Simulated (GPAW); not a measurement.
# How the form of the self-energy moves the gap of GeS (Pnma)

How much does the gap of GeS (Pnma) depend on the approximation to the self-energy?

Calculated with GPAW 26.7.0; PBE and many-body steps on it, plane waves.

**The experiments to reproduce.**

- Gap 1.78 eV: optical gap: neutral exciton X, direct transition at Gamma, polarized along armchair; exciton binding not added; photoluminescence and reflectance contrast; 5 K; bulk crystal (“Anisotropic Optical and Vibrational Properties of GeS”, 2021, pmc:8624986).

- Gap 1.778 eV: optical gap: free neutral exciton (X) energy extrapolated to 0 K, armchair polarized, from PL; temperature-dependent photoluminescence, O'Donnell fit; 0 K; bulk crystal (about 50 nm thick flake encapsulated in h-BN) (“Optical properties of orthorhombic germanium sulfide: Unveiling the Anisotropic Nature of Wannier Exciton”, 2023, arxiv:2305.00174).

### Step 1. The structure

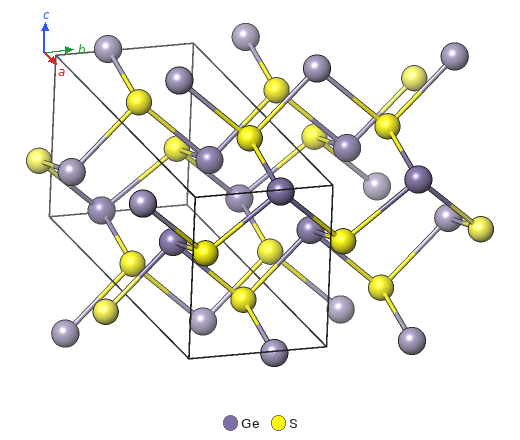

The starting structure, seen slightly off an axis (germanium purple, sulfur yellow). 1×2×1 cells are drawn. Some periodic images of atoms are drawn too.

Coordinates:

```
Ge S
1.0
    10.48100    0.00000    0.00000
     0.00000    3.64600    0.00000
     0.00000    0.00000    4.29900
Ge S
4 4
Direct
  0.12210 0.25000 0.12770
  0.37790 0.75000 0.62770
  0.62210 0.25000 0.37230
  0.87790 0.75000 0.87230
  0.84950 0.25000 0.50230
  0.65050 0.75000 0.00230
  0.34950 0.25000 0.99770
  0.15050 0.75000 0.49770
```

The cell and positions come from the Crystallography Open Database and are kept as given unless a step says otherwise.

### Step 2. Empty states on the mesh, 2×4×4 mesh, 141 bands

This step: GPAW 26.7.0; DFT, PBE, plane waves, PAW.

The sums over transitions need many empty states on a uniform mesh; this step solves for them.

Contents of run.py:

```python
import json
import numpy as np
from gpaw.mpi import world
from gpaw import GPAW

calc = GPAW('gs.gpw').fixed_density(kpts={'size': (2, 4, 4), 'gamma': True},
    nbands=164,
    convergence={'bands': 141},
    txt='nscf.txt')
calc.write('full.gpw', mode='all')
res = {}
kpts = calc.get_ibz_k_points()
res['kpts'] = kpts
res['eigenvalues'] = [calc.get_eigenvalues(kpt=k) for k in range(len(kpts))]
res['n_electrons'] = calc.get_number_of_electrons()

if world.rank == 0:
    with open('result.json', 'w') as f:
        json.dump(res, f, default=lambda x: x.tolist())
```

The run is started by

```console
mpirun -n 4 gpaw python run.py
```

Numbers of over 12 decimals in the logs are rounded to 6 here.

Output:

```text
Diagonalizing LCAO Hamiltonian
Converting LCAO to pw mode
convergence criteria:
- Maximum integral of absolute [eigenst]ate change: 4e-08 eV^2 / valence electron
maximum number of iterations: 100

SCF iterations
|iter     |     time |      energy | eigst |  dens |
|iter:   1|  |             | +3.89 |       |
|iter:   2|  |             | +2.71 |       |
|iter:   3|  |             | +1.58 |       |
[...]
|iter:  12|  |             | -6.71 |       |
|iter:  13|  |             | -7.14 |       |
|iter:  14|  |             | -7.63c|       |
SCF steps: 14
  __  _  _
 | _ |_)|_||  |
 |__||  | ||/\| - 26.7.0

Input parameters:
  mode=PW(ecut=450.000000),
  convergence={'bands': 141},
  gpts=array([54, 18, 24]),
  kpts=MonkhorstPack(size=(2, 4, 4), gamma=True),
  maxiter=100,
  nbands=164,
  occupations=Occupations(name='fermi-dirac', width=0.001, fixmagmom=False),
  parallel={},
  xc=XC(name='PBE')
# Writing to full.gpw (mode='all')
  [... matrices ...]

timing:  # [seconds]
  Total: 0.083  # ━━━━━━━━━━━━━━━━━━━━━━━━━━━━━━━━━━━━━━━━━━━━━━━━━━━━━━━━━━━
```

It took 97 s on 4 MPI ranks of Arm Neoverse V1, shared host; peak memory 1.1 GiB; 6.5 min of CPU time.

This step gave:

```yaml
gap: 1.112 eV
k_of_the_valence_top: 0, 0, 0
k_of_the_conduction_bottom: 0, 0, 0
least_direct_gap: 1.112 eV
k_points_computed: 20
lowest_point_of_the_top_converged_band_above_the_valence_top: 38.17 eV
```

On this mesh the gap is 1.112 eV.

### Step 3. G0W0, Godby-Needs plasmon pole

Now the one-shot GW correction: screening in the RPA, then the self-energy of the levels asked for.

This step: G0W0 with a vertex from the rALDA kernel on PBE, plane waves, PAW.

Contents of run.py:

```python
import json
import numpy as np
from gpaw.mpi import world
from gpaw.response.g0w0 import G0W0

gw = G0W0('full.gpw',
    filename='gw',
    kpts=[0],
    bands=(18, 22),
    ecut=50,
    nbands=131,
    integrate_gamma='WS',
    ppa=True,
    xc='rALDA',
    fxc_mode=None,
    fxc_modes=['GWP', 'GWS', 'GWG'],
    do_GW_too=True)
gw.calculate()
res = {mode: {k: v for k, v in r.items() if k != 'sigma_eskwn'}
       for mode, r in gw.all_results.items()}

if world.rank == 0:
    with open('result.json', 'w') as f:
        json.dump(res, f, default=lambda x: x.tolist())
```

The run is started by

```console
mpirun -n 4 gpaw python run.py
```

Output:

```text
Using integrator: PointIntegrator
FrequencyGridDescriptor(from 0.000+0.000j to 0.000+27.211j eV, 2 points)
Nonperiodic BCs:  [False False False]
Using integrator: PointIntegrator
FrequencyGridDescriptor(from 0.000+0.000j to 0.000+27.211j eV, 2 points)
Nonperiodic BCs:  [False False False]
  ___  _ _ _
 |   || | | |
 | | || | | |
 |__ ||_____|
 |___|

BZ k-points: Symmetries present (total): 2

  [... matrices ...]
32 k-points: 2 x 4 x 4 Monkhorst-Pack grid + [1/4,1/8,1/8]
20 k-points in the irreducible part of the Brillouin zone
       k-points in crystal coordinates                weights
   0:     0.00000000    0.00000000    0.00000000          1/32
   1:     0.00000000    0.00000000    0.25000000          2/32
   2:     0.00000000    0.00000000    0.50000000          1/32
   3:     0.00000000    0.25000000   -0.25000000          2/32
   4:     0.00000000    0.25000000    0.00000000          2/32
   5:     0.00000000    0.25000000    0.25000000          2/32
   6:     0.00000000    0.25000000    0.50000000          2/32
   7:     0.00000000    0.50000000    0.00000000          1/32
   8:     0.00000000    0.50000000    0.25000000          2/32
   9:     0.00000000    0.50000000    0.50000000          1/32
          ...
  19:     0.50000000    0.50000000    0.50000000          1/32

Distributing spins, k-points and bands (1 x 1 x 4) over 4 processes
Number of blocks: 1

Quasi particle states:
k-points (IBZ indices): [0]
Band range: (18, 22)
  [... matrices ...]
Computational parameters:
Plane wave cut-off: 50 eV
Number of bands: 131
Coulomb cutoff: None
Broadening: 0.1 eV

fxc modes: GW, GWG, GWP, GWS
Kernel: rALDA
Using Godby-Needs plasmon-pole approximation:
  Fitting energy: i*E0, E0 = 1.000 Hartree
Summing all q:

Calculating screened Coulomb potential
No Coulomb truncation
FrequencyGridDescriptor(from 0.000+0.000j to 0.000+27.211j eV, 2 points)
Removing empty qpoint cache files...

Calculating chi0 body with:
    Ground state adapter containing:
    Number of spins: 1
    Number of kpoints: 32
    Number of irreducible kpoints: 20
    Number of completely occupied states: 20
    Number of partially occupied states: 20
    Occupied states memory: 7.119140625 M / cpu

    Linear response parametrization:
    q_c: [0.0, 0.0, 0.0]
    Number of frequency points: 2
    Planewave cutoff: 50.0
    Number of bands: 131
    Number of planewaves: 133
    Broadening (eta): 1e-06
    comm.size: 4
    kncomm.size: 4
    blockcomm.size: 1

    Memory estimate of potentially large arrays:
        chi0_wGG: 0.539825 M / cpu
Integrating chi0 body.

Symmetries of q_c:
    Direct symmetries (Uq -> q): 2
    Indirect symmetries (TUq -> q): 0
In total 2 allowed symmetries.

  [... matrices ...]
20 groups of equivalent kpoints. 37.5% reduction.

Integral kind: response function
Integrating chi0 head and wings.

Symmetries of q_c:
    Direct symmetries (Uq -> q): 2
    Indirect symmetries (TUq -> q): 0
In total 2 allowed symmetries.

  [... matrices ...]
20 groups of equivalent kpoints. 37.5% reduction.

Integral kind: response function wings
Calculating rALDA kernel at 50.0 eV cutoff
q point 0 complete
q point 1 complete
q point 2 complete
q point 3 complete
q point 4 complete
q point 5 complete
[...]
q point 13 complete
q point 14 complete
q point 15 complete
[... the further q-points ...]

Results:
f:      Occupation numbers
eps:     KS-eigenvalues [eV]
vxc:     KS vxc [eV]
exx:     Exact exchange [eV]
sigma:   Self-energies [eV]
dsigma:  Self-energy derivatives
Z:       Renormalization factors
qp:      QP-energies [eV]

k-point 0 (0): (0.000, 0.000, 0.000)                GWP
band       f     eps     vxc     exx   sigma  dsigma       Z      qp
                                                                  GWP
  18   1.000   4.963 -14.494 -16.604   2.160  -0.311   0.763   5.001
  19   1.000   5.807 -15.448 -16.905   1.723  -0.303   0.767   6.011
  20   0.000   6.920 -12.163  -8.536  -3.073  -0.271   0.787   7.355
  21   0.000   8.364 -11.892  -7.741  -3.639  -0.276   0.784   8.765
                                                                  GWS
  18   1.000   4.963 -14.494 -16.604   2.287  -0.271   0.787   5.102
  19   1.000   5.807 -15.448 -16.905   1.869  -0.264   0.791   6.133
[...]
GWG
[...]
GW
[...]
19   1.000   5.807 -15.448 -16.905   1.743  -0.286   0.778   6.030
  20   0.000   6.920 -12.163  -8.536  -2.983  -0.256   0.796   7.432
  21   0.000   8.364 -11.892  -7.741  -3.524  -0.261   0.793   8.861
```

Run time: 9.4 min. Hardware: 4 MPI ranks; peak memory 5.4 GiB.

This step gave:

```
gap with the vertex in the polarisability    : 1.344 eV
gap with the vertex in the self-energy       : 1.509 eV
gap with the vertex in both                  : 1.457 eV
G0W0 gap on the points computed              : 1.402 eV
least direct G0W0 gap on the computed points : 1.402 eV
Z at the valence top                         : 0.7776
Z at the conduction bottom                   : 0.7961
starting gap on the mesh                     : 1.112 eV
k of the valence top                         : 0, 0, 0
k of the conduction bottom                   : 0, 0, 0
```

The gap on the mesh goes from 1.11 eV to 1.40 eV, a correction of +0.29 eV.

### Step 4. G0W0 with rALDA vertex

Edit run.py of step 3 so:

```diff
@@ -9,4 +9,4 @@
     bands=(18, 22),
-    ecut=50,
-    nbands=131,
+    ecut=30,
+    nbands=61,
     integrate_gamma='WS',
@@ -14,5 +14,3 @@
     xc='rALDA',
-    fxc_mode=None,
-    fxc_modes=['GWP', 'GWS', 'GWG'],
-    do_GW_too=True)
+    fxc_mode='GWG')
 gw.calculate()
```

The run is started by

```console
mpirun -n 4 gpaw python run.py
```

Output:

```text
Using integrator: PointIntegrator
FrequencyGridDescriptor(from 0.000+0.000j to 0.000+27.211j eV, 2 points)
Nonperiodic BCs:  [False False False]
Using integrator: PointIntegrator
FrequencyGridDescriptor(from 0.000+0.000j to 0.000+27.211j eV, 2 points)
Nonperiodic BCs:  [False False False]
  ___  _ _ _
 |   || | | |
 | | || | | |
 |__ ||_____|
 |___|

BZ k-points: Symmetries present (total): 2

  [... matrices ...]
32 k-points: 2 x 4 x 4 Monkhorst-Pack grid + [1/4,1/8,1/8]
20 k-points in the irreducible part of the Brillouin zone
       k-points in crystal coordinates                weights
   0:     0.00000000    0.00000000    0.00000000          1/32
   1:     0.00000000    0.00000000    0.25000000          2/32
   2:     0.00000000    0.00000000    0.50000000          1/32
[...]
9:     0.00000000    0.50000000    0.50000000          1/32
          ...
  19:     0.50000000    0.50000000    0.50000000          1/32

Distributing spins, k-points and bands (1 x 1 x 4) over 4 processes
Number of blocks: 1

Quasi particle states:
k-points (IBZ indices): [0]
Band range: (18, 22)
  [... matrices ...]
Computational parameters:
Plane wave cut-off: 30 eV
Number of bands: 61
Coulomb cutoff: None
Broadening: 0.1 eV

fxc modes: GWG
Kernel: rALDA
Using Godby-Needs plasmon-pole approximation:
  Fitting energy: i*E0, E0 = 1.000 Hartree
Summing all q:

Calculating screened Coulomb potential
No Coulomb truncation
FrequencyGridDescriptor(from 0.000+0.000j to 0.000+27.211j eV, 2 points)
Removing empty qpoint cache files...

Calculating chi0 body with:
    Ground state adapter containing:
    Number of spins: 1
    Number of kpoints: 32
    Number of irreducible kpoints: 20
    Number of completely occupied states: 20
    Number of partially occupied states: 20
    Occupied states memory: 7.119140625 M / cpu

    Linear response parametrization:
    q_c: [0.0, 0.0, 0.0]
    Number of frequency points: 2
    Planewave cutoff: 30.0
    Number of bands: 61
    Number of planewaves: 57
    Broadening (eta): 1e-06
    comm.size: 4
    kncomm.size: 4
    blockcomm.size: 1

    Memory estimate of potentially large arrays:
        chi0_wGG: 0.099152 M / cpu
Integrating chi0 body.

Symmetries of q_c:
    Direct symmetries (Uq -> q): 2
    Indirect symmetries (TUq -> q): 0
In total 2 allowed symmetries.

  [... matrices ...]
20 groups of equivalent kpoints. 37.5% reduction.

Integral kind: response function
Integrating chi0 head and wings.

Symmetries of q_c:
    Direct symmetries (Uq -> q): 2
    Indirect symmetries (TUq -> q): 0
In total 2 allowed symmetries.

  [... matrices ...]
20 groups of equivalent kpoints. 37.5% reduction.

Integral kind: response function wings
Calculating rALDA kernel at 30.0 eV cutoff
q point 0 complete
q point 1 complete
q point 2 complete
[...]
q point 14 complete
q point 15 complete
[... the further q-points ...]

Results:
f:      Occupation numbers
eps:     KS-eigenvalues [eV]
vxc:     KS vxc [eV]
exx:     Exact exchange [eV]
sigma:   Self-energies [eV]
dsigma:  Self-energy derivatives
Z:       Renormalization factors
qp:      QP-energies [eV]

k-point 0 (0): (0.000, 0.000, 0.000)                GWG
band       f     eps     vxc     exx   sigma  dsigma       Z      qp
                                                                  GWG
  18   1.000   4.963 -14.494 -16.604   2.667  -0.273   0.785   5.400
  19   1.000   5.807 -15.448 -16.905   2.285  -0.263   0.792   6.462
  20   0.000   6.920 -12.163  -8.536  -2.430  -0.235   0.810   7.888
  21   0.000   8.364 -11.892  -7.741  -2.883  -0.239   0.807   9.388
```

The job ended after 2.5 min (4 MPI ranks; peak memory 2.7 GiB).

This step gave:

```
quasiparticle gap on the points computed              : 1.426 eV
least direct quasiparticle gap on the computed points : 1.426 eV
Z at the valence top                                  : 0.7918
Z at the conduction bottom                            : 0.8096
starting gap on the mesh                              : 1.112 eV
k of the valence top                                  : 0, 0, 0
k of the conduction bottom                            : 0, 0, 0
```

Against G0W0 in GPAW (2×4×4 mesh, 131 bands, screening to 50 eV, Godby-Needs plasmon pole), the gap moves by +0.024 eV.

### Step 5. Side by side

Times are wall times on 4 MPI ranks of Arm Neoverse V1, shared host, good to a factor of about two.

```csv
run,mesh,bands,screening cutoff (eV),DFT gap (eV),gap on the mesh (eV),direct (eV),time
"G0W0, Godby-Needs plasmon pole",2×4×4,131,50,1.112,1.402,1.402,9.4 min
G0W0 with rALDA vertex,2×4×4,61,30,1.112,1.426,1.426,2.5 min
```

### Step 6. Summary of results

- G0W0, Godby-Needs plasmon pole: 1.402 eV
- G0W0 with rALDA vertex: 1.426 eV
- known limits: not at the basis limit; no spin-orbit coupling; coarse k mesh

In words: G0W0 with rALDA vertex: +0.024 eV against G0W0, Godby-Needs plasmon pole, at other bands or cutoff, so not like for like. With the rALDA kernel as a vertex the gap is 1.34 eV (in the polarisability), 1.51 eV (in the self-energy) and 1.46 eV (in both), against 1.40 eV without. Against experiment, by G0W0, Godby-Needs plasmon pole: the direct gap of 1.40 eV lies −0.38 eV from the measured 1.78 eV (exciton, 5 K, 2021); the direct gap of 1.40 eV lies −0.38 eV from the measured 1.778 eV (exciton, 0 K, encapsulated, 2023). An exciton line or allowed optical edge lies below the quasiparticle gap by the binding energy; a forbidden edge can push the onset above it. These are gaps on the mesh, at modest bands and cutoff. The calculation has static nuclei and no excitons; a measured gap holds zero-point and thermal motion, which mostly lowers it. Bands and cutoff are finite, so the gap is not at the basis limit. The miss can reach some tenths of an eV and take either sign; the mesh is an error of its own. These stock PAW sets were not made for GW; the filled d or f shell of Ge lies in the frozen core, which bears on start and correction. In the G0W0 runs levels were corrected at 1 k point alone, so a gap called «on the mesh» is the least over those, and an edge elsewhere would be missed. The 2×4×4 mesh is coarse for this cell, which bears on the long-range parts of exchange and screening. Mesh or cutoff lie under what a gap needs, so these runs test behaviour and cost; their gaps are not to be quoted. The many-body steps are scalar-relativistic: spin-orbit coupling is not in them.

[Paths, hosts, dates, memory and timing lines, banners, echoed tables and standing remarks are left out of the program output.]

[Logs are printed without paths, hosts, clocks, repeated set-up lines and the standing remarks that a program may print on its own settings, such as how far it seeks lower states.]

[Runs of the session that timed out or met a known fault of the program may be left out.]

[Hosts, paths, dates, database ids (printed as entryN), source tags and the programs' standing remarks are cut or masked in the printed files.]
